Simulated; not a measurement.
# Infrared spectrum of HfO₂ from first principles

HfO₂ in the cubic space group Fm3̄m, with a = 4.978 Å. The modes were computed with LDA by linear response (a plane-wave cutoff of 1143 eV and 8 × 8 × 8 k-points). Each line is drawn with a width of 10 cm⁻¹, chosen for the plot; the lines are those of transverse modes, and the longitudinal ones of polar modes lie higher.

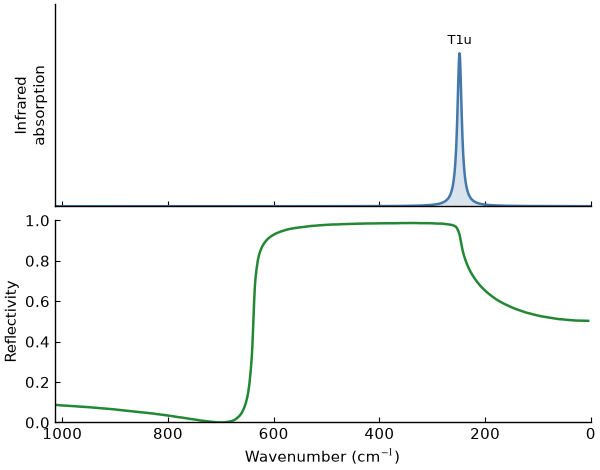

The primitive cell has three atoms, so there are 6 optical modes at the zone centre; they fall on two frequencies. Only the T1u mode at 248.4 cm⁻¹ shows in the infrared spectrum. The vibrations raise the dielectric constant from 5.23 (electrons alone) to 34.5. By the Lyddane–Sachs–Teller relation the longitudinal partner of the single infrared mode then lies at 638 cm⁻¹. More than 80 % of the light is reflected from about 235 to 630 cm⁻¹: the reststrahlen band. The reflectivity treats each mode as an oscillator whose damping is assumed to be 2 % of its frequency.

| frequency (cm⁻¹) | modes | symmetry | infrared (strongest = 100) |
| --- | --- | --- | --- |
| 248.4 | 3 | T1u | 100 |
| 602.5 | 3 | T2g | 0 |

Pure HfO₂ takes this form only at high temperature.

The run (DFPT phonons, LDA, HfO2, 3 atoms, k-mesh 8×8×8, cutoff 1142.9 eV) took 18 s on 4 threads of Arm Neoverse V2, shared host.
